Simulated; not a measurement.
# CH3BO2S: a spread of methods and bases

Aim: run CH3BO2S under a spread of inputs, and see what each costs and gives.

Computed with an electronic-structure code, Gaussian basis. Level: the settings change from run to run.

## 1. The relaxed structure

The structure was relaxed beforehand with PBE0-D4 in a triple-zeta def2 set.

SMILES `OB1OC1S`, 8 atoms, charge 0, spin multiplicity 1.

Atoms are counted from 1 here; the program's logs count them from 0.

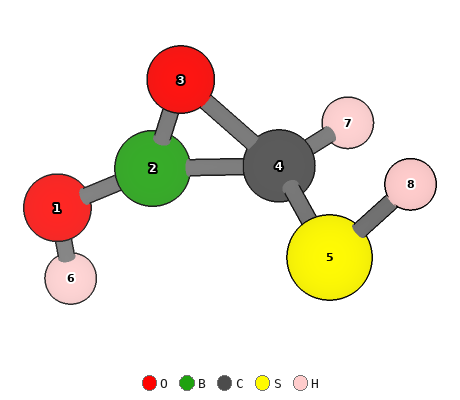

The structure; oxygen red, boron green, carbon dark grey, sulfur yellow, hydrogen pink; atoms are numbered from 1 in the order of the file.

As a file:

```csv
atom,x (Å),y (Å),z (Å)
O1,-1.5284,0.6370,1.4900
B2,-0.5372,0.0600,0.8015
O3,0.0576,-1.1298,0.7390
C4,0.5805,-0.0635,-0.2123
S5,0.2670,-0.2780,-1.9275
H6,-1.6923,1.5505,1.2463
H7,1.6046,0.1991,0.0340
H8,1.3404,-1.0322,-2.2267
```

## 2. PBE0-DH/pcseg-2

Set apart from the defaults: coordinates scaled by 1.25.

The input, in.yaml:

```yaml
crystal:
  periodic: [false, false, false]
  atoms:
    - {symbol: O, position_ang: [-1.910495, 0.796226, 1.862466]}
    - {symbol: B, position_ang: [-0.671538, 0.075031, 1.001852]}
    - {symbol: O, position_ang: [0.071971, -1.412285, 0.923746]}
    - {symbol: C, position_ang: [0.725633, -0.079388, -0.265392]}
    - {symbol: S, position_ang: [0.333758, -0.347474, -2.409381]}
    - {symbol: H, position_ang: [-2.115408, 1.938158, 1.557851]}
    - {symbol: H, position_ang: [2.005739, 0.248900, 0.042519]}
    - {symbol: H, position_ang: [1.675465, -1.290292, -2.783411]}
basis:
  gaussian: {orbitals: pcseg-2}
hamiltonian: {xc: {name: PBE0-DH}}
output: {forces: true}
```

Launch:

```sh
$ dft run in.yaml --threads 2 --pin off --events-out ev --progress --plain --max-ram 4352MiB
```

The log of the run (excerpt; [...] marks lines left out):

```text
Functional definition: PBE0-DH
  name "PBE0-DH"
  cite "Brémond & Adamo, J. Chem. Phys. 135, 024106 (2011) doi:10.1063/1.3604569"
  cite "Perdew, Burke & Ernzerhof, Phys. Rev. Lett. 77, 3865 (1996) doi:10.1103/PhysRevLett.77.3865"
[...]
1183 factors; integrals over basis functions are off by at most 1.0e-3 eV
[...]
mean field -16671.01093453 eV, -612.6483518270 hartree, gradient 9.7e-6 eV, S^2 0.000000; 0 other end points of the search recorded, 0 dependent functions left out
9 core orbitals not correlated: weight in the atoms' cores, before any rotation towards them, 1.000 or more for the frozen orbitals, at most 0.000 for the correlated occupied ones
reference -16671.01095897 eV, -612.6483527252 hartree; 14, 14 occupied and 173, 173 virtual orbitals, 1183 factors
second order -33.82219744 eV of doubles, -0.00000000 eV of singles
[...]
Total energy: -16675.23873365 eV, -612.8037205790 hartree
Atom 0 at    -1.910495     0.796226     1.862466 Å, force     3.526185     2.446844    -4.410815 eV/Å
Atom 1 at    -0.671538     0.075031     1.001852 Å, force     1.535177    -2.985435    -0.466341 eV/Å
Atom 2 at     0.071971    -1.412285     0.923746 Å, force    -1.944468     7.594280    -1.340702 eV/Å
Atom 3 at     0.725633    -0.079388    -0.265392 Å, force    -0.781638    -0.209440     2.134502 eV/Å
Atom 4 at     0.333758    -0.347474    -2.409381 Å, force     3.902044    -1.922589     2.996155 eV/Å
Atom 5 at    -2.115408     1.938158     1.557851 Å, force     1.494569    -5.816713     1.119425 eV/Å
Atom 6 at     2.005739     0.248900     0.042519 Å, force    -4.446525    -1.452962    -1.124729 eV/Å
Atom 7 at     1.675465    -1.290292    -2.783411 Å, force    -3.285345     2.346016     1.092507 eV/Å
Dipole moment:     0.224761     0.676170    -0.210766 e Å
```

Run time: 10 s. Hardware: 2 threads of Intel Xeon Platinum 8488C, shared host; peak memory 0.63 GiB.

Largest force 7.953 eV/Å, dipole 3.57 D.

## 3. PBE-QIDH/def2-TZVPD

The input, in.yaml:

```yaml
crystal:
  periodic: [false, false, false]
  atoms:
    - {symbol: O, position_ang: [-1.528396, 0.636981, 1.489973]}
    - {symbol: B, position_ang: [-0.537231, 0.060025, 0.801481]}
    - {symbol: O, position_ang: [0.057577, -1.129828, 0.738997]}
    - {symbol: C, position_ang: [0.580507, -0.063511, -0.212313]}
    - {symbol: S, position_ang: [0.267007, -0.277979, -1.927505]}
    - {symbol: H, position_ang: [-1.692327, 1.550526, 1.246281]}
    - {symbol: H, position_ang: [1.604591, 0.199120, 0.034015]}
    - {symbol: H, position_ang: [1.340372, -1.032233, -2.226729]}
basis:
  gaussian: {orbitals: def2-TZVPD}
hamiltonian: {xc: {name: PBE-QIDH}}
```

Launched as before.

The log of the run (excerpt; [...] marks lines left out):

```text
Functional definition: PBE-QIDH
  name "PBE-QIDH"
  cite "Brémond, Sancho-García, Pérez-Jiménez & Adamo, J. Chem. Phys. 141, 031101 (2014) doi:10.1063/1.4890314"
  cite "Perdew, Burke & Ernzerhof, Phys. Rev. Lett. 77, 3865 (1996) doi:10.1103/PhysRevLett.77.3865"
[...]
1470 factors; integrals over basis functions are off by at most 9.7e-4 eV
[...]
mean field -16672.74638833 eV, -612.7121285779 hartree, gradient 9.4e-6 eV, S^2 0.000000; 0 other end points of the search recorded, 0 dependent functions left out
9 core orbitals not correlated: weight in the atoms' cores, before any rotation towards them, 1.000 or more for the frozen orbitals, at most 0.000 for the correlated occupied ones
reference -16672.74640899 eV, -612.7121293371 hartree; 14, 14 occupied and 204, 204 virtual orbitals, 1470 factors
second order -27.54959340 eV of doubles, -0.00000000 eV of singles
Total energy: -16681.92960679 eV, -613.0496056317 hartree
```

Wall time 6.5 s (2 threads of Intel Xeon Platinum 8488C, shared host); peak memory 0.64 GiB.

## 4. PBE0-DH/6-31G*

Options: coordinates scaled by 0.96, finite nuclei.

The input, in.yaml:

```yaml
crystal:
  periodic: [false, false, false]
  atoms:
    - {symbol: O, position_ang: [-1.467260, 0.611502, 1.430374]}
    - {symbol: B, position_ang: [-0.515742, 0.057624, 0.769422]}
    - {symbol: O, position_ang: [0.055274, -1.084635, 0.709437]}
    - {symbol: C, position_ang: [0.557286, -0.060970, -0.203821]}
    - {symbol: S, position_ang: [0.256327, -0.266860, -1.850405]}
    - {symbol: H, position_ang: [-1.624633, 1.488505, 1.196430]}
    - {symbol: H, position_ang: [1.540408, 0.191156, 0.032654]}
    - {symbol: H, position_ang: [1.286757, -0.990944, -2.137660]}
basis:
  gaussian: {orbitals: "6-31G*", nuclear_model: gaussian}
hamiltonian: {xc: {name: PBE0-DH}}
```

The command is unchanged.

The log of the run (excerpt; [...] marks lines left out):

```text
Functional definition: PBE0-DH
  name "PBE0-DH"
  cite "Brémond & Adamo, J. Chem. Phys. 135, 024106 (2011) doi:10.1063/1.3604569"
  cite "Perdew, Burke & Ernzerhof, Phys. Rev. Lett. 77, 3865 (1996) doi:10.1103/PhysRevLett.77.3865"
[...]
798 factors; integrals over basis functions are off by at most 7.3e-4 eV
[...]
mean field -16676.92643863 eV, -612.8657425929 hartree, gradient 8.2e-6 eV, S^2 0.000000; 0 other end points of the search recorded, 0 dependent functions left out
9 core orbitals not correlated: weight in the atoms' cores, before any rotation towards them, 1.000 or more for the frozen orbitals, at most 0.000 for the correlated occupied ones
reference -16676.92645049 eV, -612.8657430289 hartree; 14, 14 occupied and 62, 62 virtual orbitals, 798 factors
second order -22.68825247 eV of doubles, -0.00000000 eV of singles
Total energy: -16679.76248205 eV, -612.9699652663 hartree
```

It took 1.3 s on 2 threads of Intel Xeon Platinum 8488C, shared host.

## 5. SVWN5/aug-cc-pVTZ

Options: coordinates scaled by 0.92, a point charge of 0.50 e beside it.

The input, in.yaml:

```yaml
crystal:
  periodic: [false, false, false]
  atoms:
    - {symbol: O, position_ang: [-1.406124, 0.586023, 1.370775]}
    - {symbol: B, position_ang: [-0.494252, 0.055223, 0.737363]}
    - {symbol: O, position_ang: [0.052970, -1.039442, 0.679877]}
    - {symbol: C, position_ang: [0.534066, -0.058430, -0.195328]}
    - {symbol: S, position_ang: [0.245646, -0.255741, -1.773305]}
    - {symbol: H, position_ang: [-1.556940, 1.426484, 1.146579]}
    - {symbol: H, position_ang: [1.476224, 0.183191, 0.031294]}
    - {symbol: H, position_ang: [1.233142, -0.949655, -2.048591]}
basis:
  gaussian: {orbitals: aug-cc-pVTZ, point_charges: [{charge: 0.50, position_ang: [6.052, -0.941, -0.711]}]}
hamiltonian: {xc: {name: SVWN5}}
```

Launched as before.

The log of the run:

```text
Functional definition: SVWN5
  name "SVWN5"
  cite "Dirac, Proc. Camb. Phil. Soc. 26, 376 (1930) doi:10.1017/S0305004100016108"
  cite "Slater, Phys. Rev. 81, 385 (1951) doi:10.1103/PhysRev.81.385"
  cite "Vosko, Wilk & Nusair, Can. J. Phys. 58, 1200 (1980) doi:10.1139/p80-159"
  exchange = slater_x
  correlation = vwn5_c
1399 factors; their error is unknown
mean field evaluation 1: about -16593.5409 eV, gradient 9.5e1 eV
mean field evaluation 2: about -16483.4184 eV, gradient 2.2e2 eV
mean field evaluation 4: about -16608.3543 eV, gradient 3.5e1 eV
mean field evaluation 8: about -16610.3509 eV, gradient 2.6e-1 eV
mean field evaluation 16: about -16610.3134 eV, gradient 2.1e-4 eV
mean field -16610.31344317 eV, -610.4177601618 hartree, gradient 5.8e-5 eV, S^2 0.000000; 0 other end points of the search recorded, 0 dependent functions left out
reference -16610.31349847 eV, -610.4177621937 hartree; 23, 23 occupied and 280, 280 virtual orbitals, 1399 factors
Total energy: -16610.31349847 eV, -610.4177621937 hartree
```

Run time: 2.2 s. Hardware: 2 threads of Intel Xeon Platinum 8488C, shared host; peak memory 0.46 GiB.

## 6. PBE-QIDH/x2c-TZVPPall

Set apart from the defaults: charge +1, multiplicity 2, the search for lower states set to light.

The input, in.yaml:

```yaml
crystal:
  periodic: [false, false, false]
  atoms:
    - {symbol: O, position_ang: [-1.528396, 0.636981, 1.489973]}
    - {symbol: B, position_ang: [-0.537231, 0.060025, 0.801481]}
    - {symbol: O, position_ang: [0.057577, -1.129828, 0.738997]}
    - {symbol: C, position_ang: [0.580507, -0.063511, -0.212313]}
    - {symbol: S, position_ang: [0.267007, -0.277979, -1.927505]}
    - {symbol: H, position_ang: [-1.692327, 1.550526, 1.246281]}
    - {symbol: H, position_ang: [1.604591, 0.199120, 0.034015]}
    - {symbol: H, position_ang: [1.340372, -1.032233, -2.226729]}
basis:
  gaussian: {orbitals: x2c-TZVPPall}
total_charge: 1
magnetization: {spin_polarized: true, initial_magnetization: 1}
hamiltonian: {xc: {name: PBE-QIDH}}
scf: {lower_state_search: light}
output: {forces: true}
```

Same command.

The log of the run (excerpt; [...] marks lines left out):

```text
Functional definition: PBE-QIDH
  name "PBE-QIDH"
  cite "Brémond, Sancho-García, Pérez-Jiménez & Adamo, J. Chem. Phys. 141, 031101 (2014) doi:10.1063/1.4890314"
  cite "Perdew, Burke & Ernzerhof, Phys. Rev. Lett. 77, 3865 (1996) doi:10.1103/PhysRevLett.77.3865"
[...]
1286 factors; integrals over basis functions are off by at most 1.2e-3 eV
[...]
mean field -16696.26776531 eV, -613.5765232384 hartree, gradient 5.1e-6 eV, S^2 0.766716; 2 other end points of the search recorded, 0 dependent functions left out
9 core orbitals not correlated: weight in the atoms' cores, before any rotation towards them, 1.000 or more for the frozen orbitals, at most 0.000 for the correlated occupied ones
reference -16696.26777638 eV, -613.5765236451 hartree; 14, 13 occupied and 185, 186 virtual orbitals, 1286 factors
second order -26.58035702 eV of doubles, -0.00000000 eV of singles
[...]
Total energy: -16705.12789538 eV, -613.9021270130 hartree
Relativity: scalar
Atom 0 at    -1.528396     0.636981     1.489973 Å, force     1.030190    -0.236554    -0.904851 eV/Å
Atom 1 at    -0.537231     0.060025     0.801481 Å, force    -1.803741     0.790051     1.425156 eV/Å
Atom 2 at     0.057577    -1.129828     0.738997 Å, force     0.352386     0.224958    -1.145503 eV/Å
Atom 3 at     0.580507    -0.063511    -0.212313 Å, force     0.410095    -0.195173     0.635580 eV/Å
Atom 4 at     0.267007    -0.277979    -1.927505 Å, force    -0.068678    -0.502502     0.395454 eV/Å
Atom 5 at    -1.692327     1.550526     1.246281 Å, force    -0.106440    -0.068139     0.188590 eV/Å
Atom 6 at     1.604591     0.199120     0.034015 Å, force    -0.016514    -0.135010    -0.376892 eV/Å
Atom 7 at     1.340372    -1.032233    -2.226729 Å, force     0.202702     0.122369    -0.217534 eV/Å
Dipole moment:     0.485410     0.395137    -0.973009 e Å
```

Wall time 27 s (2 threads of Intel Xeon Platinum 8488C, shared host); peak memory 1.1 GiB.

Largest force 2.431 eV/Å, ⟨S²⟩ 0.767.

(Continued in part 2 of 2.)
